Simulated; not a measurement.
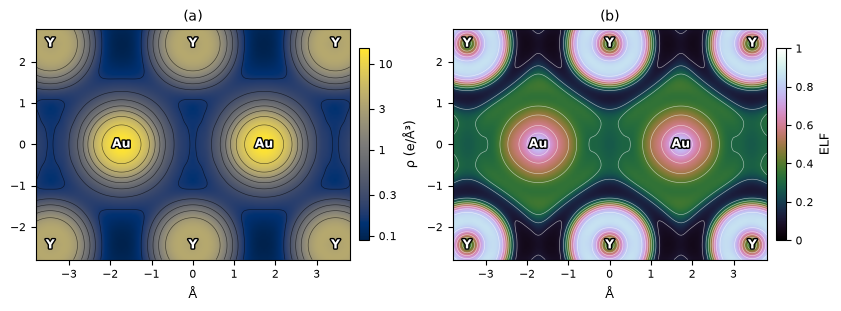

Figure 1: YAu. (a) valence electron density; (b) electron localisation function on the (101̄) plane of the conventional cell.

Space group Pm-3m; computed pressure about 6 GPa in this cell.

Theory: DFT LDA, scalar-relativistic, plane waves, PAW.

Interpret the plot.

The section cuts through Y and Au sites.
Y–Au (2.99 Å): the density is about 0.23 e/Å³ at the midpoint; the ELF is about 0.25 at the midpoint (no localised pair shows between them).
Between the atoms the lowest density in this plane is 0.09 e/Å³.
The features right at Y and Au lie inside the PAW spheres, where the map follows smoothed inner orbitals and isn't to be read closely.

Time and hardware: the LDA cell relaxation behind this (2 atoms in its input) took 26 s (wall time) on one thread of Arm Neoverse V1, with a peak memory of 0.38 GiB. The host was shared with other jobs. The program was a development build.
